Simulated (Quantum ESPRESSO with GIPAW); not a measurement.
# ¹³C NMR spectrum of C₃H₆NS₂, calculated

C₃H₆NS₂, monoclinic, space group C2/m (No. 12). The magnetic shielding tensors come from a GIPAW calculation (PBEsol, Quantum ESPRESSO), after the atoms had been relaxed in the given cell. No reference is used here: the axis counts from the most shielded site, C(2). The spectrum is drawn from the tensors for spinning at 15 kHz in 11.7 T, with lines 0.80 ppm wide; couplings between nuclei are left out.

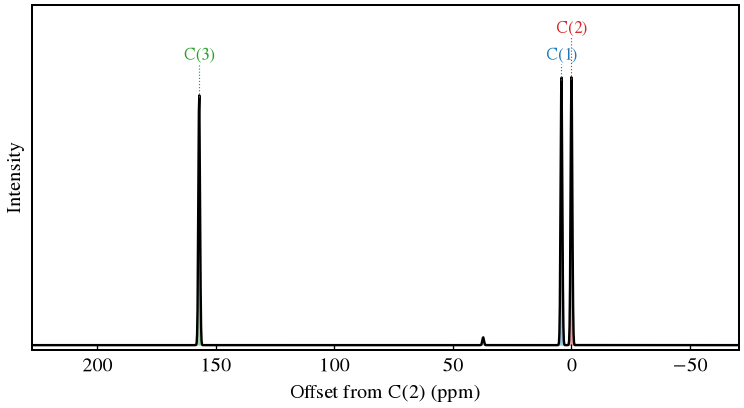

| site | neighbours | atoms in the computed cell | offset (ppm) |
| --- | --- | --- | --- |
| C(3) | one N and two S at 1.30 to 1.76 Å | 2 | 156.9 |
| C(1) | one S and three H at 1.10 to 1.79 Å | 2 | 4.2 |
| C(2) | one S and three H at 1.10 to 1.80 Å | 2 | 0.0 |

A line together with its sidebands counts the atoms of its site, here 1 : 1 : 1 from left to right. C(2) is the most shielded site and therefore stands farthest to the right. The lines at multiples of 120 ppm to either side of a main line are spinning sidebands; faster spinning would move them out and weaken them.

Wall times in the study that this comes from, which may hold more runs than are used here (PBEsol, H6C3S2N, 24 atoms, k-mesh 4×4×3, cutoff 55 Ry), all on 4 MPI ranks of Arm Neoverse V1, shared host:

| program | run | wall time |
| --- | --- | --- |
| Quantum ESPRESSO | SCF | 2.2 min |
| Quantum ESPRESSO's gipaw.x | NMR shieldings | 24 min |

Each time is that of one step. Some steps read the files of earlier runs, which need not all be listed here.

[This study's Quantum ESPRESSO runs used a patched development version (8.0dev).]
